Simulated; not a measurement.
# Charge states of Zn_i in ZnP₂O₆

A Zn interstitial, placed in a void with 4 neighbours (Zn_i) in ZnP₂O₆ (C2/c), in a supercell of 72 atoms. The total energies were computed with LDA, at geometries from PBEsol. Formation energies are given with chemical potentials of the pure elements. For Zn this is the Zn-rich limit, where the defect costs the least; other conditions shift all charge states alike. The solid line is the lowest formation energy, dotted lines continue each charge state, and the slope is the charge.

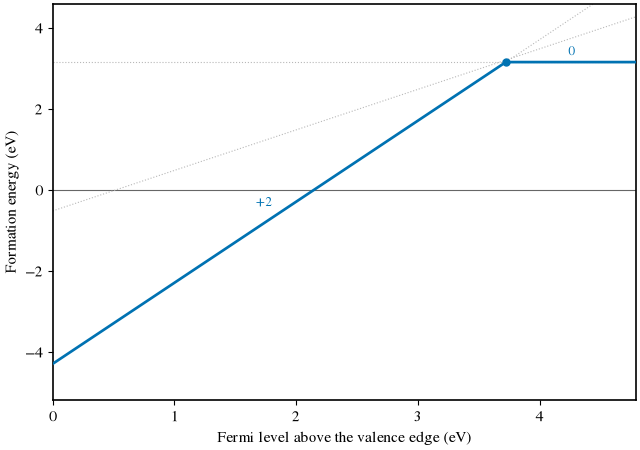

As the Fermi level rises through the gap, the lowest state goes +2 → 0. The transition level is ε(+2/0) = 3.72 eV, counted from the valence edge. +1 is never the lowest state: the defect goes from +2 straight to 0, which is called negative-U behaviour. The formation energy is negative below about 2.1 eV; the crystal would take up the defect until the Fermi level leaves that range.

Charge states from +2 to −1 were run. In charge state −1 carriers would sit in a band of the host, so it is left out. Only this site was run; in some charge states another one may be lower. The corrections for finite cell size reach 1.47 eV. The gap of 4.79 eV is that of LDA, which is as a rule too small; with a hybrid functional levels can move by an eV or more too. Whether ZnP₂O₆ takes this structure at room conditions isn't tested here.

Measured cost of this study's runs, whether or not they are used above, all on 4 threads of Intel Xeon Platinum 8259CL at 2.50GHz (Skylake/Cascade Lake), shared host:

| run | level | formula | atoms | charge | k-mesh | cutoff | wall time |
| --- | --- | --- | --- | --- | --- | --- | --- |
| SCF and fields at the nuclei | LDA, spin-polarised | Zn9P16O48 | 73 | -1 | 1×1×1 | 420 eV | 61 s |
| SCF | LDA | Zn9P16O48 | 73 | 0 | 1×1×1 | 420 eV | 25 s |
| SCF and fields at the nuclei | LDA, spin-polarised | Zn9P16O48 | 73 | +1 | 1×1×1 | 420 eV | 62 s |
| SCF | LDA | Zn9P16O48 | 73 | +2 | 1×1×1 | 420 eV | 24 s |
| SCF | LDA | ZnP2O6 | 36 | 0 | 1×1×2 | 420 eV | 6 s |
| SCF and bands | LDA | ZnP2O6 | 18 | 0 | 5×5×6 | 420 eV | 57 s |
| place-levels (post-processing) | LDA | Zn9P16O48 | 73 | 0 | – | – | 0.49 s |

Each time is that of one step. Some steps read the files of earlier runs, which need not all be listed here.
